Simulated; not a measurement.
# ε₂ of CaO: LDA, PBE and r²SCAN compared

Lime (CaO) in the cubic space group Fm3̄m, a = 4.813 Å. The same cell was run with LDA, PBE and r²SCAN on 10 × 10 × 10 k-points, from independent transitions between the bands. The plot shows ε₂.

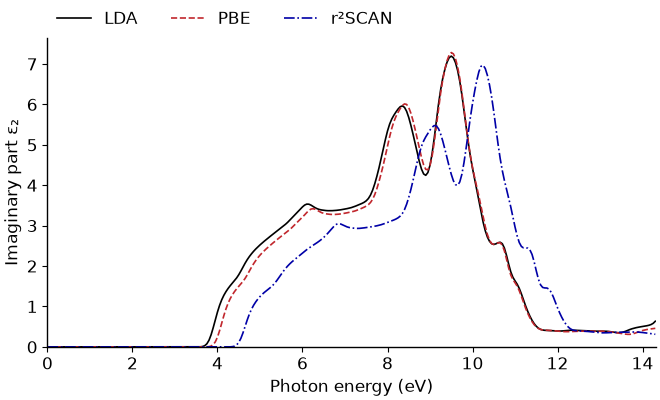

| functional | smallest vertical gap (eV) | ε∞ | one peak of ε₂ (eV) |
| --- | --- | --- | --- |
| LDA | 3.86 | 4.04 | 9.5 |
| PBE | 4.03 | 3.92 | 9.5 |
| r²SCAN | 4.58 | 3.56 | 10.2 |

r²SCAN opens the widest vertical gap, 4.58 eV, 0.72 eV more than LDA, and has the lowest ε∞. Moved up by 0.75 eV, the curve of LDA stays within 8 % of the tallest peak from that of r²SCAN. Small bumps can be left over from the k-mesh. The attraction between electron and hole is left out; it would move strength to lower energies. Local fields are left out. With LDA the smallest gap of all, 3.49 eV on the mesh, is indirect; the weak absorption that sets in there needs phonons and is missing here. All of these functionals as a rule give too small a gap.

Values given without a source come from calculations.

Measured cost of the runs behind these results (SCF and optical response, CaO, 2 atoms, k-mesh 8×8×8, dense mesh 10×10×10), all on 4 threads of Arm Neoverse V2, shared host:

| level | cutoff | wall time |
| --- | --- | --- |
| PBE | 420 eV | 2.2 s |
| LDA | 420 eV | 2.2 s |
| r2SCAN | 500 eV | 4.5 s |
